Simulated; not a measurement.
# Single-point calculation of SbS

System: SbS (P-1, 4 atoms in the cell).
Method: DFT PBE, scalar-relativistic, plane waves, PAW, no spin polarisation.

The structure derives from a Materials Project entry. Figures and captions count atoms from 1; the log counts them from 0 in places.

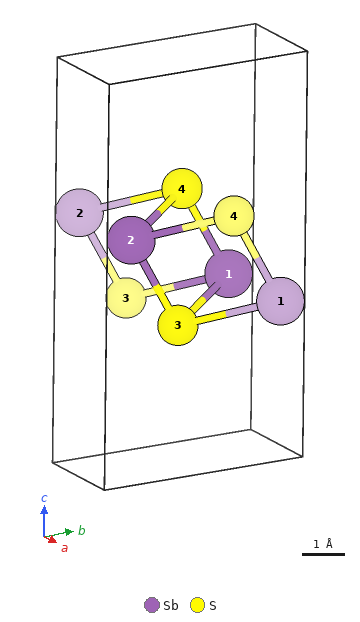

The structure (ball-and-stick view of the cell of the calculation, with the vacuum cut short, seen slightly off an axis; neighbours outside the cell are drawn fainter; atoms are numbered from 1 in the order of the input).

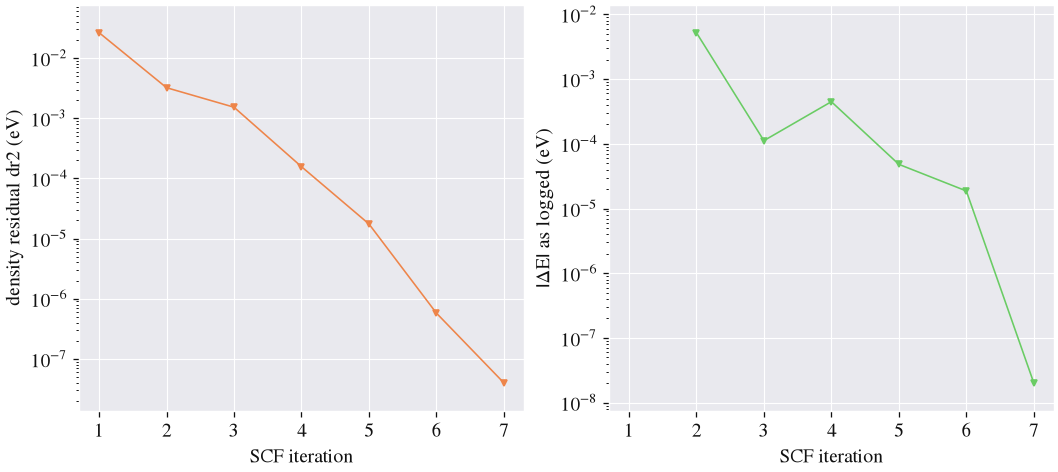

Convergence of the self-consistent field: density residual dr2 and size of the energy change against the SCF iteration. The residual falls at every step.

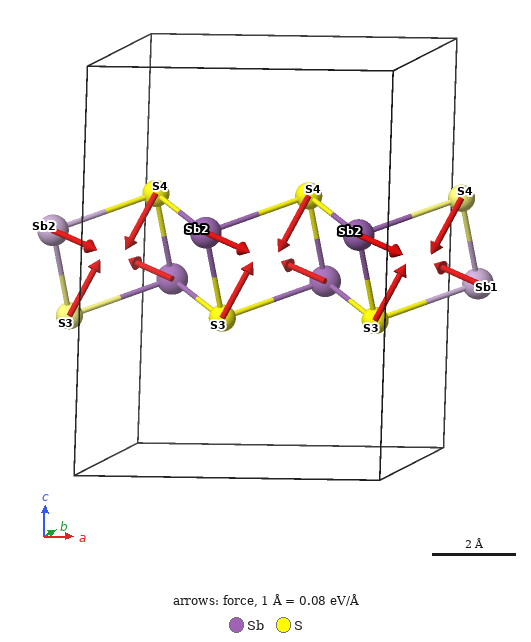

Forces on the atoms as red arrows (ball-and-stick view of the 2 × 1 repeat of the cell, with the vacuum cut short, seen slightly off an axis; neighbours outside the cell are drawn fainter; atoms are numbered from 1 in the order of the input). The largest act on S3, S4 (0.13 eV/Å); Sb1, Sb2 (0.12 eV/Å). The geometry is not a stationary point of this energy.

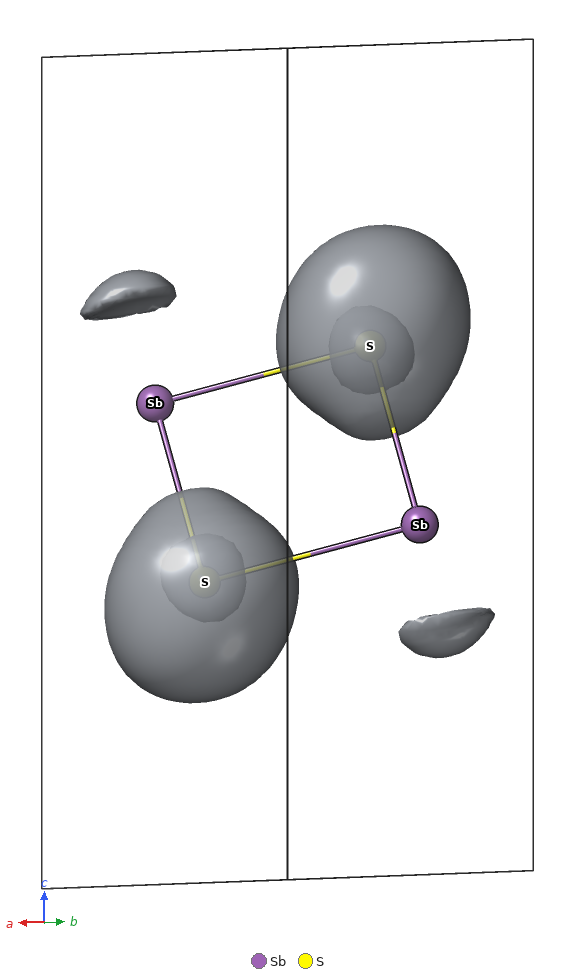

Isosurface of the electron localisation function at 0.7 (grey), seen along [110]. Core shells and regions of very low density are left out. Sticks mark near contacts. The outline is the cell set on symmetry axes. Values along the shortest contacts: Sb–S (2.42 Å): the ELF is about 0.60 at the midpoint. Sb–S (2.79 Å): the ELF is about 0.50 at the midpoint. Core electrons are frozen (PAW), so the fields are smoothed inside the atomic spheres.

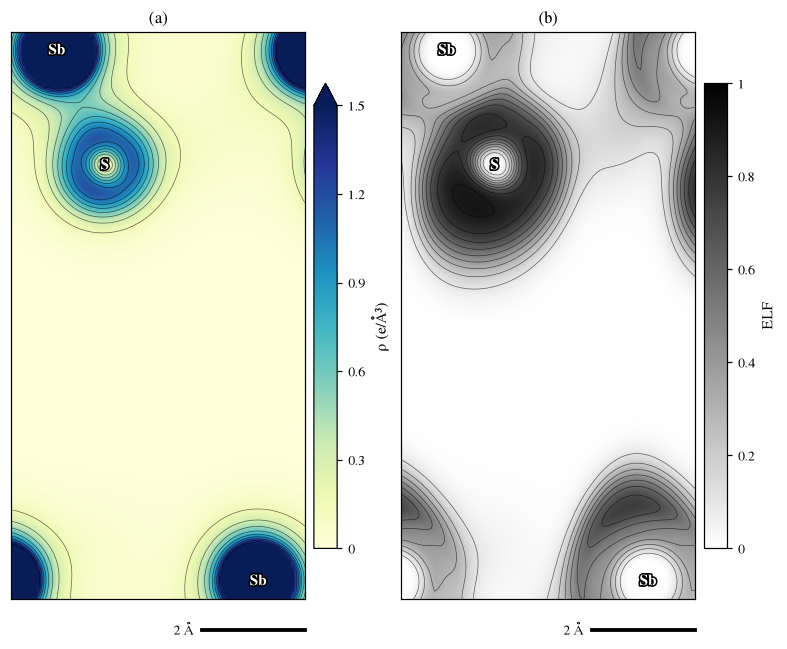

(a) valence pseudo-density; (b) ELF on the (100) plane of the conventional cell. The section cuts through Sb and S sites. Sb–S (2.42 Å): ρ is about 0.6 e/Å³ halfway; the ELF is about 0.60 at the midpoint. The density dies away to nearly zero in the voids.

The input that produced these results follows, with the program's output.

**Input**
```yaml
crystal:
  lattice:
    - [3.86944, 0.0, 0.0]
    - [0.05082, 5.007633, 0.0]
    - [0.372685, 1.096106, 10.297575]
  atoms:
    - { symbol: Sb, position: [0.269068, 0.807634, 0.421306] }
    - { symbol: Sb, position: [0.730932, 0.192366, 0.578694] }
    - { symbol: S, position: [0.76149, 0.424509, 0.361656] }
    - { symbol: S, position: [0.23851, 0.575491, 0.638344] }
basis:
  ecutwfc: 420
  fft_grid_basis: typed
kpoints:
  mp_grid: { grid: [8, 6, 4] }
hamiltonian:
  xc: pbe
  pseudopotentials: { kind: paw }
scf:
  occupations: { method: gaussian, width: 0.05 }
output:
  forces: true
  stress: true
  eigenvalues: true
  bader: true
  write_density: true
  volumetric_format: npy
  elf: true
```

Launch command:
```bash
dft run input.yaml --threads 1 --pin off --max-ram 2560MiB --backend cpu --events-out ev --progress --plain --runs-dir out
```

**What the program printed**
```
Engine: dft, aarch64-unknown-linux-gnu
Pseudopotentials: kind: paw
Pseudopotential: Sb, paw, valence charge 15, recommended cutoff 420 eV (normal), Sb.paw
Pseudopotential: S, paw, valence charge 6, recommended cutoff 420 eV (normal), S.paw
Functional definition: PBE
  parameter kappa = 0.804
  parameter beta = 0.06672455060314922
  exchange = pbe_x(kappa = kappa, mu = beta*pi^2/3)
  correlation = pbe_c(beta = beta)
Crystal: 4 atoms, lattice volume = 199.533 Å³
Basis set: ecut = 420 eV, 3927 PW (Γ), exchange–correlation on 54×72×144 points (8 copies of the dense FFT grid, shifted against one another)
Bands: 26, of which v1, the nominal top of the filled ones, is band 21 counted from 1 (20 counted from 0)
Symmetry: 2 space group operations
Space group: P-1 (ITA 2), of the structure as read, at distance tolerance 5.8e-5 Å
k-points: 100 of 192
Non-local potential: Sb, projectors of the file, l = 0: 2, l = 1: 2, l = 2: 2, l = 3: 2
Non-local potential: S, projectors of the file, l = 0: 2, l = 1: 2, l = 2: 2
PAW form: soft (Blöchl's): semilocal exchange-correlation on the pseudo side does not see the compensation charge
PAW one-centre angular grid: Sb, 590 points (default); XC on 64 Gauss nodes
PAW one-centre angular grid: S, 110 points (default); XC on 64 Gauss nodes
Initial density: superposition of atomic densities (neutral atoms: chi_scale 0, normalization atom), corrected by the library's trained network
Initial wavefunctions: pseudopotential atomic-orbital guess
Functional: x = pbe(κ = 0.804, μ = 0.2195149727645171), c = pbe(β = 0.06672455060314922)
SCF iter   1: F=—  HF=-14773.305444 eV  |F-HF|=—  |Δ(HF+E_count)|=         —  Δρ=2.56e-3  dr2=2.66e-2  ethr=1.77e-3  ⟨swp⟩=7.7  Hψ=13177  notcnv=0
preconditioner: auto → LDOS  [insulator: Δε(μ)=0.285 eV  Ē_g=8.256 eV  σ=0.050 eV  W_gap=0.63  n_scr=32 (ndim 8)  ℏωp=12.3 eV  f_vac=0.439  D(μ)=1.35/eV (n_scr^D=2)  ε∞_Penn≈3.2  β→1.0]
SCF iter   2: F=—  HF=-14773.300211 eV  |F-HF|=—  |Δ(HF+E_count)|=   5.23e-3  Δρ=1.18e-3  dr2=3.23e-3  ethr=6.34e-5  ⟨swp⟩=3.1  Hψ=6396  notcnv=0  defer=77
SCF iter   3: F=—  HF=-14773.300099 eV  |F-HF|=—  |Δ(HF+E_count)|=   1.12e-4  Δρ=6.97e-4  dr2=1.53e-3  ethr=7.69e-6  ⟨swp⟩=2.0  Hψ=5046  notcnv=0  defer=77
SCF iter   4: F=—  HF=-14773.299651 eV  |F-HF|=—  |Δ(HF+E_count)|=   4.48e-4  Δρ=2.32e-4  dr2=1.57e-4  ethr=3.64e-6  ⟨swp⟩=2.5  Hψ=4555  notcnv=0  defer=77
SCF iter   5: F=—  HF=-14773.299602 eV  |F-HF|=—  |Δ(HF+E_count)|=   4.82e-5  Δρ=6.37e-5  dr2=1.75e-5  ethr=3.75e-7  ⟨swp⟩=3.1  Hψ=4851  notcnv=0  defer=77
SCF iter   6: F=—  HF=-14773.299584 eV  |F-HF|=—  |Δ(HF+E_count)|=   1.87e-5  Δρ=1.45e-5  dr2=5.76e-7  ethr=4.17e-8  ⟨swp⟩=3.0  Hψ=4690  notcnv=0  defer=77
SCF iter   7: F=-14773.299584 eV  HF=-14773.299584 eV  |F-HF|=1.85e-8  |Δ(HF+E_count)|=   2.02e-8  Δρ=3.44e-6  dr2=3.98e-8  ethr=2.38e-10  ⟨swp⟩=9.7  Hψ=12674  notcnv=0
SCF 1 converged in 7 iterations: F = -14773.299584 eV  dr2 = 3.98e-8
  greatest PAW one-centre occupation: 0.996 electrons in one spin orbital (limit 2), on the Sb atom at site 1 (counted from 0), in its partial waves of l = 2
SCF converged after 7 iterations
Free energy (F): -14773.299584 eV
Harris-Foulkes:  -14773.299584 eV  (|F-HF|=1.85e-8)
Internal energy: -14773.298084 eV  (E = F + TS)
E sigma→0 (E₀):  -14773.298834 eV
Entropy (-TS):   -0.001500 eV (-0.375 meV/atom)
Fermi energy:    2.158012 eV
--- Per-component energies (eV) ---
  E_band       = -632.480368
  E_kinetic    = 622.653998
  E_local      = -8774.871659  (includes V_loc(G=0)·N_el)
  E_nonlocal   = 781.120874
  E_hartree    = 4049.261832
  E_xc         = -468.975811
  E_vxc        = -364.241323  (∫ρ·V_xc dr)
  E_paw        = -10349.553260  (= ΣΔE_a)
  E_vpaw       = -995.673168  (= ΣTr[D̂ρ^β])
  E_aug_tail   = 0.000000  (compensation charges beyond the density's cutoff)
  E_ewald      = -632.934058
  E_smearing   = -0.001500  (= −TS)
  E_closure    = 0.000000  (closes the sum)
  Σ components = -14773.299584   (vs F -14773.299584, Δ=0.00e0)
--- Forces (eV/Å), atoms counted from 1 ---
  atom   1  Sb    -0.10447289     0.05027865     0.02920061
  atom   2  Sb     0.10447289    -0.05027865    -0.02920061
  atom   3  S      0.05074258     0.04847866     0.10411320
  atom   4  S     -0.05074258    -0.04847866    -0.10411320
  max |Σ_I F_I| component: 0.00e0 eV/Å
--- Stress (GPa, compression-positive) ---
        0.205641      -0.322932       0.019853
       -0.322932      -0.196070      -0.177604
        0.019853      -0.177604      -0.277829
  P = ⅓ Tr σ = -0.0894 GPa (-0.894 kbar)
--- Band table (eV; the first three rows and the last of 100) ---
  k-point 0: bands = ["-27.4194", "-27.4186", "-27.4136", "-27.3965", "-27.3897", "-27.3877", "-27.3793", "-27.3675", "-27.3664", "-27.3524", "-12.3543", "-10.6125", "-6.8363", "-6.4576", "-2.5258", "-2.2320", "-1.2964", "-0.9976", "-0.1693", "0.3388", "3.1253", "3.8783", "4.2783", "4.3433", "4.6846", "5.6574"]
  k-point 1: bands = ["-27.4194", "-27.4186", "-27.4136", "-27.3965", "-27.3897", "-27.3877", "-27.3793", "-27.3675", "-27.3664", "-27.3524", "-12.3543", "-10.6126", "-6.8363", "-6.4576", "-2.5256", "-2.2304", "-1.2964", "-0.9976", "-0.1721", "0.3388", "3.1322", "3.8078", "4.2791", "4.3433", "4.6848", "5.7459"]
  k-point 2: bands = ["-27.4194", "-27.4186", "-27.4136", "-27.3965", "-27.3897", "-27.3877", "-27.3793", "-27.3675", "-27.3664", "-27.3524", "-12.3543", "-10.6126", "-6.8363", "-6.4575", "-2.5255", "-2.2288", "-1.2964", "-0.9977", "-0.1749", "0.3387", "3.1401", "3.7439", "4.2796", "4.3434", "4.6849", "5.7856"]
  k-point 99: bands = ["-27.4130", "-27.4077", "-27.4007", "-27.4007", "-27.3919", "-27.3901", "-27.3790", "-27.3737", "-27.3616", "-27.3594", "-11.0626", "-10.9332", "-6.8106", "-6.5472", "-3.6421", "-3.6017", "-1.4644", "-1.2705", "-0.8142", "-0.7523", "3.0967", "3.2973", "4.4694", "4.5182", "5.3811", "5.4764"]
--- Bader charges: 4 sites ---
  site symbol  charge [e]  shift [e]
     0     Sb      0.7555     0.0003
     1     Sb      0.7555     0.0003
     2      S     -0.7555     0.0003
     3      S     -0.7555     0.0003
  estimated error of the sums over rays = 2.5e-4 e
```

**Summary**

| quantity | value |
| --- | --- |
| outcome | converged |
| space group (tolerance 0.01 Å) | P-1 (2) |
| electrons treated | 42 |
| free energy | −14773.2996 eV |
| Fermi energy | 2.158 eV |
| gap on the k-point mesh | none (metallic) |
| pressure | −0.09 GPa |
| largest force (length of the vector) | 0.126 eV/Å |
| hardware | 1 thread of Arm Neoverse N1, 98 GiB of memory available, shared host |
| wall time | 2.3 min |
| peak memory | 0.63 GiB |
